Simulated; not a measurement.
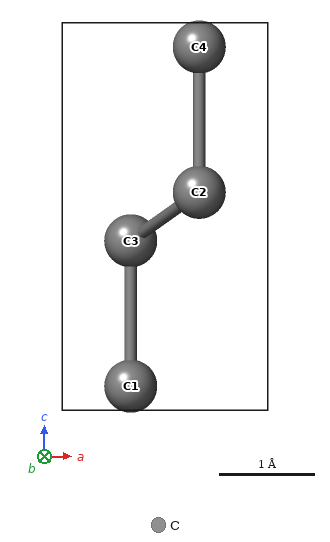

**Figure 1.** The structure (ball-and-stick view of the cell of the calculation, along the b axis; atoms are numbered from 1 in the order of the input).

Run report: C, single-point calculation

- system: C (P6₃/mmc, 4 atoms in the cell)
- method: DFT LDA, scalar-relativistic, plane waves, PAW, no spin polarisation

The structure derives from an entry of the Crystallography Open Database. Figures and captions count atoms from 1; the log counts them from 0 in places.

Output:
```
Engine: dft, x86_64-unknown-linux-gnu
Pseudopotentials: kind: paw
Pseudopotential: C, paw, valence charge 4, recommended cutoff 420 eV (normal), C.paw
Functional definition: SPW92
  exchange = slater_x
  correlation = pw_c
Crystal: 4 atoms, lattice volume = 22.688 Å³
Basis set: ecut = 420 eV, 451 PW (Γ)
Bands: 12, of which v1, the nominal top of the filled ones, is band 8 counted from 1 (7 counted from 0)
Symmetry: 24 space group operations
Space group: P63/mmc (ITA 194), of the structure as read, at distance tolerance 2.8e-5 Å
k-points: 57 of 576
Non-local potential: C, projectors of the file, l = 0: 2, l = 1: 2, l = 2: 1
PAW form: soft (Blöchl's): semilocal exchange-correlation on the pseudo side does not see the compensation charge
PAW frozen core: C, regenerated for the run's functional, and the local potential with it (the file was generated under x = pbe(κ = 0.804, μ = 0.2195149727645171), c = pbe(β = 0.06672455060314922))
PAW one-centre angular grid: C, 110 points (default); XC on 64 Gauss nodes
Initial density: superposition of atomic densities (neutral atoms: chi_scale 0, normalization atom), corrected by the library's trained network
Initial wavefunctions: pseudopotential atomic-orbital guess
Functional: x = slater, c = lda
SCF iter   1: F=—  HF=-971.826928 eV  |F-HF|=—  |Δ(HF+E_count)|=         —  Δρ=7.94e-3  dr2=6.19e-3  ethr=1.77e-3  ⟨swp⟩=4.9  Hψ=3850  notcnv=0
preconditioner: auto → none  [insulator: Δε(μ)=3.177 eV  Ē_g=16.794 eV  σ=0.100 eV  W_gap=1.00  n_scr=2 (ndim 8)  ℏωp=31.2 eV  f_vac=0.000  D(μ)=0.00/eV (n_scr^D=0)  ε∞_Penn≈4.4]
SCF iter   2: F=—  HF=-971.824725 eV  |F-HF|=—  |Δ(HF+E_count)|=   2.20e-3  Δρ=3.66e-3  dr2=1.15e-3  ethr=3.87e-5  ⟨swp⟩=1.1  Hψ=1166  notcnv=0
SCF iter   3: F=—  HF=-971.824299 eV  |F-HF|=—  |Δ(HF+E_count)|=   4.27e-4  Δρ=2.22e-4  dr2=3.95e-6  ethr=7.20e-6  ⟨swp⟩=1.7  Hψ=878  notcnv=0
SCF iter   4: F=—  HF=-971.824297 eV  |F-HF|=—  |Δ(HF+E_count)|=   1.19e-6  Δρ=1.97e-5  dr2=2.77e-8  ethr=2.47e-8  ⟨swp⟩=2.1  Hψ=1080  notcnv=0
iter 5 did not close the SCF: its close was put off for the readings that it lacked (scf_convergence_deferred on its scf_iter line)
SCF iter   5: F=-971.824297 eV  HF=-971.824297 eV  |F-HF|=2.05e-10  |Δ(HF+E_count)|=   2.24e-9  Δρ=5.76e-6  dr2=1.69e-9  ethr=1.73e-10  ⟨swp⟩=2.5  Hψ=1098  notcnv=0
SCF iter   6: F=-971.824297 eV  HF=-971.824297 eV  |F-HF|=6.82e-13  |Δ(HF+E_count)|=  2.04e-10  Δρ=2.70e-7  dr2=4.52e-12  ethr=1.05e-11  ⟨swp⟩=1.4  Hψ=1667  notcnv=0
SCF 1 converged in 6 iterations: F = -971.824297 eV  dr2 = 4.52e-12
  greatest PAW one-centre occupation: 0.637 electrons in one spin orbital (limit 2), on the C atom at site 3 (counted from 0), in its partial waves of l = 0
```

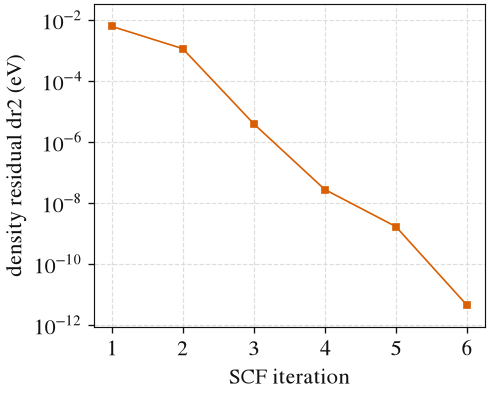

**Figure 2.** Convergence of the self-consistent field: density residual dr2 against the SCF iteration. The residual falls at every step.

```
SCF converged after 6 iterations
Free energy (F): -971.824297 eV
Harris-Foulkes:  -971.824297 eV  (|F-HF|=6.82e-13)
Internal energy: -971.824297 eV  (E = F + TS)
E sigma→0 (E₀):  -971.824297 eV
Fermi energy:    14.943805 eV
--- Per-component energies (eV) ---
  E_band       = 66.509210
  E_kinetic    = 369.015173
  E_local      = -250.769888  (includes V_loc(G=0)·N_el)
  E_nonlocal   = 110.868376
  E_hartree    = 54.107800
  E_xc         = -193.415403
  E_vxc        = -240.755476  (∫ρ·V_xc dr)
  E_paw        = -366.991188  (= ΣΔE_a)
  E_vpaw       = -30.064607  (= ΣTr[D̂ρ^β])
  E_aug_tail   = 0.000041  (compensation charges beyond the density's cutoff)
  E_ewald      = -694.890538
  E_core_change = 0.251330  (= ΣΔE_core)
  E_smearing   = -0.000000  (= −TS)
  E_closure    = 0.000000  (closes the sum)
  Σ components = -971.824297   (vs F -971.824297, Δ=0.00e0)
--- Forces (eV/Å), atoms counted from 1 ---
  atom   1  C      0.00000000    -0.00000000     0.03876880
  atom   2  C     -0.00000000     0.00000000     0.03876880
  atom   3  C      0.00000000    -0.00000000    -0.03876880
  atom   4  C     -0.00000000     0.00000000    -0.03876880
  max |Σ_I F_I| component: 3.24e-17 eV/Å
--- Stress (GPa, compression-positive) ---
      -19.975137      -0.000000      -0.000000
       -0.000000     -19.975137      -0.000000
       -0.000000      -0.000000       5.260674
  P = ⅓ Tr σ = -11.5632 GPa (-115.632 kbar)
--- Band table (eV; the first three rows and the last of 57) ---
  k-point 0: bands = ["-8.2873", "-2.3784", "-0.3422", "10.0805", "10.0805", "12.8953", "13.3512", "13.3512", "18.0595", "18.0595", "19.1296", "21.1296"]
  k-point 1: bands = ["-7.8542", "-4.4789", "2.4719", "10.4241", "10.4241", "10.6902", "12.6354", "12.6354", "18.8427", "18.8427", "19.9564", "21.0613"]
  k-point 2: bands = ["-6.5664", "-6.5664", "6.5821", "6.5821", "11.3769", "11.3769", "11.3769", "11.3769", "20.4337", "20.4337", "20.4337", "20.4337"]
  k-point 56: bands = ["-0.1416", "-0.1416", "0.9410", "0.9410", "3.8100", "3.8100", "9.1713", "9.1713", "21.1355", "21.1355", "22.4690", "22.4690"]
```

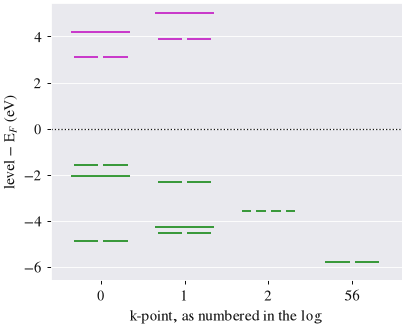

**Figure 3.** Kohn–Sham levels near the Fermi level (dotted) at the few k-points that the log prints; levels within 0.02 eV of each other stand side by side. Among these points the highest filled and lowest empty levels are 4.71 eV apart; the gap on the full mesh, 3.19 eV, has an edge at a point that isn't printed.

This output came from the following input.

The input:
```yaml
crystal:
  lattice:
    - [2.5220988435, 0.0, 0.0]
    - [-1.2610494217, 2.1842016693, 0.0]
    - [0.0, 0.0, 4.1186]
  atoms:
    - { symbol: C, position: [0.3333333333, 0.6666666667, 0.0625] }
    - { symbol: C, position: [0.6666666667, 0.3333333333, 0.5625] }
    - { symbol: C, position: [0.3333333333, 0.6666666667, 0.4375] }
    - { symbol: C, position: [0.6666666667, 0.3333333333, 0.9375] }
basis:
  ecutwfc: 420
kpoints:
  mp_grid: { grid: [12, 12, 4] }
hamiltonian:
  xc: lda
scf:
  occupations: { method: gaussian, width: 0.1 }
output:
  forces: true
  stress: true
  eigenvalues: true
```

Run as:
```bash
dft run input.yaml --threads 1 --pin off --max-ram 3072MiB --backend cpu --events-out ev --progress --plain --runs-dir out
```

Results in brief:

| quantity | value |
| --- | --- |
| outcome | converged |
| space group (tolerance 0.01 Å) | P6₃/mmc (194) |
| electrons treated | 16 |
| free energy | −971.8243 eV |
| Fermi energy | 14.944 eV |
| gap on the k-point mesh | 3.19 eV |
| pressure | −11.56 GPa |
| largest force (length of the vector) | 0.039 eV/Å |
| hardware | 1 thread of Intel Xeon @ 2.50GHz (Skylake/Cascade Lake), 32 GiB of memory available, shared host |
| wall time | 0.91 s |
| peak memory | 0.33 GiB |
